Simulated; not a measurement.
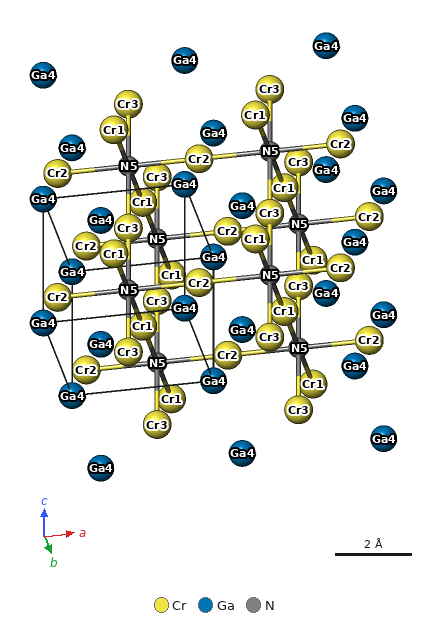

**Figure 1.** The structure as given in the input (ball-and-stick view of the cell of the calculation, repeated 2 × 2 × 2, seen at an oblique angle; atoms are numbered from 1 in the order of the input). An atom can appear more than once, as a periodic image.

## Cr3GaN: one change and its effect

System: Cr3GaN (Pm-3m, 5 atoms in the cell).
Method of run A: DFT PBE, scalar-relativistic, plane waves, PAW, spin-polarised.

The structure derives from a Materials Project entry. Text and figures count atoms from 1; the logs count them from 0 in places.

**Input, run A**
```yaml
crystal:
  lattice:
    - [3.829202, 0.0, 0.0]
    - [0.0, 3.829202, 0.0]
    - [0.0, 0.0, 3.829202]
  atoms:
    - { symbol: Cr, position: [0.5, 0.0, 0.5] }
    - { symbol: Cr, position: [0.0, 0.5, 0.5] }
    - { symbol: Cr, position: [0.5, 0.5, 0.0] }
    - { symbol: Ga, position: [0.0, 0.0, 0.0] }
    - { symbol: "N", position: [0.5, 0.5, 0.5] }
basis:
  ecutwfc: 420
kpoints:
  mp_grid: { grid: [10, 10, 10] }
hamiltonian:
  xc: pbe
scf:
  occupations: { method: gaussian, width: 0.1 }
  lower_state_search: "off"
output:
  forces: true
  stress: true
  eigenvalues: true
magnetization:
  spin_polarized: true
  initial_magnetization: 0.0
  spin_locking: { lock_magnetization: hard }
```

Command:
```bash
dft run input.yaml --threads 1 --pin off --max-ram 2560MiB --backend cpu --events-out ev --progress --plain --runs-dir out
```

Hardware: 1 thread of Intel Xeon @ 2.80GHz (Skylake/Cascade Lake), 24 GiB of memory available, shared host.

**Output, shortened to warnings, some set-up lines, iterations and results (run A)**
```
Warning: output.stress: scf.convergence.dr2_threshold = 1e-7 eV (the SCF's general default) is looser than the 5e-10 eV advised for a printed stress (1e-10 eV for each atom of the cell: 5). What an SCF threshold leaves in a stress goes as its square root, and in the free energy as the threshold itself, and one threshold admits the most on a small cell: of the crystals measured, under no hybrid …
Basis set: ecut = 420 eV, 1045 PW (Γ), exchange–correlation on 54×54×54 points (8 copies of the dense FFT grid, shifted against one another)
Symmetry: 48 space group operations
k-points: 56 of 1000
Initial density: superposition of atomic densities (chi_scale 0.1, normalization cell, long waves kept (reshape's long-wave potential 0.01 eV rms))
[...]
SCF iter   1: F=—  HF=-14305.710832 eV  |F-HF|=—  |Δ(HF+E_count)|=         —  Δρ=9.54e-2 (↑9.54e-2 ↓9.54e-2)  dr2=2.04e1  dr2_m=0.00e0  M=0.000 μB ∫|m|=0.000 μB  β_m=0.30  …
SCF iter   2: F=—  HF=-14302.150203 eV  |F-HF|=—  |Δ(HF+E_count)|=    3.56e0  Δρ=3.43e-2 (↑3.43e-2 ↓3.43e-2)  dr2=2.76e0  dr2_m=0.00e0  M=0.000 μB ∫|m|=0.000 μB  β_m=0.37  …
SCF iter   3: F=—  HF=-14301.611476 eV  |F-HF|=—  |Δ(HF+E_count)|=   5.39e-1  Δρ=1.45e-2 (↑1.45e-2 ↓1.45e-2)  dr2=3.25e-1  dr2_m=0.00e0  M=0.000 μB ∫|m|=0.000 μB  β_m=0.65  …
SCF iter   4: F=—  HF=-14301.521373 eV  |F-HF|=—  |Δ(HF+E_count)|=   9.01e-2  Δρ=2.81e-3 (↑2.81e-3 ↓2.81e-3)  dr2=1.49e-2  dr2_m=0.00e0  M=0.000 μB ∫|m|=0.000 μB  β_m=0.61  …
SCF iter   5: F=—  HF=-14301.517674 eV  |F-HF|=—  |Δ(HF+E_count)|=   3.70e-3  Δρ=2.00e-3 (↑2.00e-3 ↓2.00e-3)  dr2=5.14e-3  dr2_m=0.00e0  M=0.000 μB ∫|m|=0.000 μB  β_m=0.77  …
SCF iter   6: F=—  HF=-14301.518018 eV  |F-HF|=—  |Δ(HF+E_count)|=   3.44e-4  Δρ=6.44e-4 (↑6.44e-4 ↓6.44e-4)  dr2=8.33e-4  dr2_m=0.00e0  M=0.000 μB ∫|m|=0.000 μB  β_m=0.81  …
SCF iter   7: F=—  HF=-14301.517857 eV  |F-HF|=—  |Δ(HF+E_count)|=   1.61e-4  Δρ=2.82e-4 (↑2.82e-4 ↓2.82e-4)  dr2=1.46e-4  dr2_m=0.00e0  M=0.000 μB ∫|m|=0.000 μB  β_m=0.90  …
SCF iter   8: F=—  HF=-14301.517850 eV  |F-HF|=—  |Δ(HF+E_count)|=   6.62e-6  Δρ=4.44e-5 (↑4.44e-5 ↓4.44e-5)  dr2=4.99e-6  dr2_m=0.00e0  M=0.000 μB ∫|m|=0.000 μB  β_m=0.89  …
SCF iter   9: F=—  HF=-14301.517862 eV  |F-HF|=—  |Δ(HF+E_count)|=   1.19e-5  Δρ=2.11e-5 (↑2.11e-5 ↓2.11e-5)  dr2=7.97e-7  dr2_m=0.00e0  M=0.000 μB ∫|m|=0.000 μB  β_m=0.89  …
SCF iter  10: F=-14301.517862 eV  HF=-14301.517862 eV  |F-HF|=2.45e-8  |Δ(HF+E_count)|=   1.72e-7  Δρ=3.50e-6 (↑3.50e-6 ↓3.50e-6)  dr2=3.57e-8  dr2_m=0.00e0  M=0.000 μB …
SCF iter  11: F=-14301.517862 eV  HF=-14301.517862 eV  |F-HF|=1.03e-9  |Δ(HF+E_count)|=   8.67e-9  Δρ=6.13e-7 (↑6.13e-7 ↓6.13e-7)  dr2=1.52e-9  dr2_m=0.00e0  M=0.000 μB …
SCF 1 converged in 11 iterations: F = -14301.517862 eV  dr2 = 1.52e-9
SCF converged after 11 iterations
Stability checked in part: among states of this total moment the steps that led to this state did not find it unstable. No probe was made; neither looks for a lower state of another moment (fixed_total_moment; see scf.lower_state_search)
an eigenvalue changed by more than its tolerance at an iteration that met the thresholds in force, so the SCF went on 1 time: the last check found none over its tolerance
Magnetization: 0.0000 μB (30.0000 up, 30.0000 down)
Absolute magnetization: 0.0000 μB (∫|ρ↑−ρ↓|)
Spin contamination: 0.0000 ħ² per cell (⟨S²⟩ above its minimum at these occupations)
Per-site moments (μB) at R_I (Å): [(0.0, 0.7897729125), (0.0, 0.7897729125), (0.0, 0.7897729125), (0.0, 1.1169075640523995), (0.0, 0.7897729125)]
Free energy (F): -14301.517862 eV
Harris-Foulkes:  -14301.517862 eV  (|F-HF|=1.03e-9)
Internal energy: -14301.488065 eV  (E = F + TS)
E sigma→0 (E₀):  -14301.502963 eV
Entropy (-TS):   -0.029798 eV (-5.960 meV/atom)
Fermi energy:    16.869912 (↑ 16.869912, ↓ 16.869912) eV
--- Per-component energies (eV) ---
  E_band       = -456.305122
  E_kinetic    = 1282.438826
  E_local      = -5598.421474  (includes V_loc(G=0)·N_el)
  E_nonlocal   = 707.548071
  E_hartree    = 2486.657372
  E_xc         = -550.020970
  E_vxc        = -671.606129  (∫ρ·V_xc dr)
  E_paw        = -5702.001907  (= ΣΔE_a)
  E_vpaw       = -1149.581194  (= ΣTr[D̂ρ^β])
  E_aug_tail   = 0.001278  (compensation charges beyond the density's cutoff)
  E_ewald      = -6927.689262
  E_smearing   = -0.029798  (= −TS)
  E_closure    = -0.000000  (closes the sum)
  Σ components = -14301.517862   (vs F -14301.517862, Δ=0.00e0)
--- Forces (eV/Å), atoms counted from 1 ---
  atom   1  Cr    -0.00000000    -0.00000000    -0.00000000
  atom   2  Cr     0.00000000     0.00000000     0.00000000
  atom   3  Cr     0.00000000     0.00000000    -0.00000000
  atom   4  Ga    -0.00000000     0.00000000     0.00000000
  atom   5  N      0.00000000    -0.00000000     0.00000000
  max |Σ_I F_I| component: 1.14e-28 eV/Å
--- Stress (GPa, compression-positive) ---
       -1.692752       0.000000       0.000000
       -0.000000      -1.692752       0.000000
       -0.000000       0.000000      -1.692752
  P = ⅓ Tr σ = -1.6928 GPa (-16.928 kbar)
```

For run B the input was changed thus:
```diff
-  initial_magnetization: 0.0
+  initial_magnetization: 10.5
```

Predict how the results change.

The total moment is fixed by the input in run A and run B, so the state need not be the lowest. With the same functional and potentials, run B lies 689.9 meV per atom higher. The net moment of the cell goes from 0.00 to 10.50 μB. The pressure goes from −1.69 to 44.42 GPa. The number of SCF iterations is the same. On the same kind of shared host run B took about 1.6 times as long.

**Output, shortened to warnings, some set-up lines, iterations and results (run B)**
```
Warning: output.stress: scf.convergence.dr2_threshold = 1e-7 eV (the SCF's general default) is looser than the 5e-10 eV advised for a printed stress (1e-10 eV for each atom of the cell: 5). What an SCF threshold leaves in a stress goes as its square root, and in the free energy as the threshold itself, and one threshold admits the most on a small cell: of the crystals measured, under no hybrid …
Basis set: ecut = 420 eV, 1045 PW (Γ), exchange–correlation on 54×54×54 points (8 copies of the dense FFT grid, shifted against one another)
Symmetry: 48 space group operations
k-points: 56 of 1000
Initial density: superposition of atomic densities (chi_scale 0.1, normalization cell, long waves kept (reshape's long-wave potential 0.01 eV rms))
[...]
SCF iter   1: F=—  HF=-14296.509001 eV  |F-HF|=—  |Δ(HF+E_count)|=         —  Δρ=1.85e-1 (↑1.29e-1 ↓1.85e-1)  dr2=9.25e0  dr2_m=1.12e1  M=10.500 μB ∫|m|=10.500 μB  β_m=0.30  …
SCF iter   2: F=—  HF=-14296.441551 eV  |F-HF|=—  |Δ(HF+E_count)|=   6.75e-2  Δρ=1.27e-1 (↑9.91e-2 ↓1.27e-1)  dr2=1.76e0  dr2_m=6.29e0  M=10.500 μB ∫|m|=10.500 μB  β_m=0.60  …
SCF iter   3: F=—  HF=-14298.058917 eV  |F-HF|=—  |Δ(HF+E_count)|=    1.62e0  Δρ=3.30e-2 (↑1.45e-2 ↓3.30e-2)  dr2=5.91e-1  dr2_m=2.10e-1  M=10.500 μB ∫|m|=10.572 μB  β_m=0.60 …
SCF iter   4: F=—  HF=-14298.050897 eV  |F-HF|=—  |Δ(HF+E_count)|=   8.02e-3  Δρ=1.17e-2 (↑1.17e-2 ↓6.24e-3)  dr2=2.90e-2  dr2_m=3.57e-2  M=10.500 μB ∫|m|=10.658 μB  β_m=0.80 …
SCF iter   5: F=—  HF=-14298.074337 eV  |F-HF|=—  |Δ(HF+E_count)|=   2.34e-2  Δρ=2.61e-3 (↑2.61e-3 ↓2.50e-3)  dr2=5.34e-3  dr2_m=1.35e-3  M=10.500 μB ∫|m|=10.735 μB  β_m=0.69 …
SCF iter   6: F=—  HF=-14298.068677 eV  |F-HF|=—  |Δ(HF+E_count)|=   5.66e-3  Δρ=1.25e-3 (↑1.25e-3 ↓8.65e-4)  dr2=1.48e-3  dr2_m=1.41e-4  M=10.500 μB ∫|m|=10.760 μB  β_m=0.69 …
SCF iter   7: F=—  HF=-14298.068501 eV  |F-HF|=—  |Δ(HF+E_count)|=   1.76e-4  Δρ=2.77e-4 (↑2.77e-4 ↓2.46e-4)  dr2=9.71e-5  dr2_m=1.55e-5  M=10.500 μB ∫|m|=10.763 μB  β_m=0.79 …
SCF iter   8: F=—  HF=-14298.068523 eV  |F-HF|=—  |Δ(HF+E_count)|=   2.16e-5  Δρ=1.12e-4 (↑9.48e-5 ↓1.12e-4)  dr2=2.34e-5  dr2_m=1.00e-6  M=10.500 μB ∫|m|=10.765 μB  β_m=0.89 …
SCF iter   9: F=—  HF=-14298.068521 eV  |F-HF|=—  |Δ(HF+E_count)|=   1.86e-6  Δρ=2.53e-5 (↑2.53e-5 ↓2.07e-5)  dr2=1.77e-6  dr2_m=2.52e-8  M=10.500 μB ∫|m|=10.766 μB  β_m=0.95 …
SCF iter  10: F=—  HF=-14298.068520 eV  |F-HF|=—  |Δ(HF+E_count)|=   2.18e-7  Δρ=7.38e-6 (↑6.50e-6 ↓7.38e-6)  dr2=1.05e-7  dr2_m=5.43e-9  M=10.500 μB ∫|m|=10.766 μB  β_m=0.97 …
SCF iter  11: F=-14298.068520 eV  HF=-14298.068520 eV  |F-HF|=1.82e-8  |Δ(HF+E_count)|=   1.78e-8  Δρ=5.20e-6 (↑5.20e-6 ↓1.95e-6)  dr2=2.24e-8  dr2_m=1.63e-9  M=10.500 μB …
SCF 1 converged in 11 iterations: F = -14298.068520 eV  dr2 = 2.24e-8
SCF converged after 11 iterations
Stability checked in part: among states of this total moment the steps that led to this state did not find it unstable. No probe was made; neither looks for a lower state of another moment (fixed_total_moment; see scf.lower_state_search)
Magnetization: 10.5000 μB (35.2500 up, 24.7500 down)
Absolute magnetization: 10.7593 μB (∫|ρ↑−ρ↓|, with the PAW one-centre terms)
Spin contamination: 0.0898 ħ² per cell (⟨S²⟩ above its minimum at these occupations)
Per-site moments (μB) at R_I (Å): [(2.6081527433250615, 0.7897729125), (2.6081527433250593, 0.7897729125), (2.608152743325061, 0.7897729125), (-0.059481063747617316, 1.1169075640523995), (-0.015504476189939718, 0.7897729125)]
Free energy (F): -14298.068520 eV
Harris-Foulkes:  -14298.068520 eV  (|F-HF|=1.82e-8)
Internal energy: -14298.045121 eV  (E = F + TS)
E sigma→0 (E₀):  -14298.056821 eV
Entropy (-TS):   -0.023399 eV (-4.680 meV/atom)
Fermi energy:    16.997732 (↑ 18.319394, ↓ 15.676071) eV
--- Per-component energies (eV) ---
  E_band       = -417.586298
  E_kinetic    = 1295.552644
  E_local      = -5652.120763  (includes V_loc(G=0)·N_el)
  E_nonlocal   = 726.060353
  E_hartree    = 2526.795841
  E_xc         = -551.839567
  E_vxc        = -673.843215  (∫ρ·V_xc dr)
  E_paw        = -5714.805683  (= ΣΔE_a)
  E_vpaw       = -1166.839159  (= ΣTr[D̂ρ^β])
  E_aug_tail   = 0.001316  (compensation charges beyond the density's cutoff)
  E_ewald      = -6927.689262
  E_smearing   = -0.023399  (= −TS)
  E_closure    = 0.000000  (closes the sum)
  Σ components = -14298.068520   (vs F -14298.068520, Δ=0.00e0)
--- Forces (eV/Å), atoms counted from 1 ---
  atom   1  Cr     0.00000000    -0.00000000    -0.00000000
  atom   2  Cr     0.00000000    -0.00000000     0.00000000
  atom   3  Cr     0.00000000    -0.00000000     0.00000000
  atom   4  Ga    -0.00000000     0.00000000    -0.00000000
  atom   5  N      0.00000000     0.00000000     0.00000000
  max |Σ_I F_I| component: 1.04e-28 eV/Å
--- Stress (GPa, compression-positive) ---
       44.416178       0.000000       0.000000
       -0.000000      44.416178       0.000000
        0.000000       0.000000      44.416178
  P = ⅓ Tr σ = 44.4162 GPa (444.162 kbar)
```

**The two runs side by side**

```tsv
quantity	run A	run B
outcome	converged	converged
free energy per atom (eV)	−2860.3036	−2859.6137
energy per atom, smearing taken to zero (eV)	−2860.3006	−2859.6114
gap on the mesh (eV)	0.00	0.00
net moment of the cell (μB)	0.00	10.50
absolute moment of the cell (μB)	0.00	10.76
pressure (GPa)	−1.69	44.42
largest force (eV/Å)	0.000	0.000
SCF iterations	11	11
irreducible k-points	56	56
plane waves at Γ	1045	1045
wall time (shared host)	7.9 s	13 s
```

For both runs: Warnings: the SCF threshold is looser than advised for the printed stress. For run B: The cell is under a pressure of 44 GPa at this level, so it is not at its equilibrium volume.
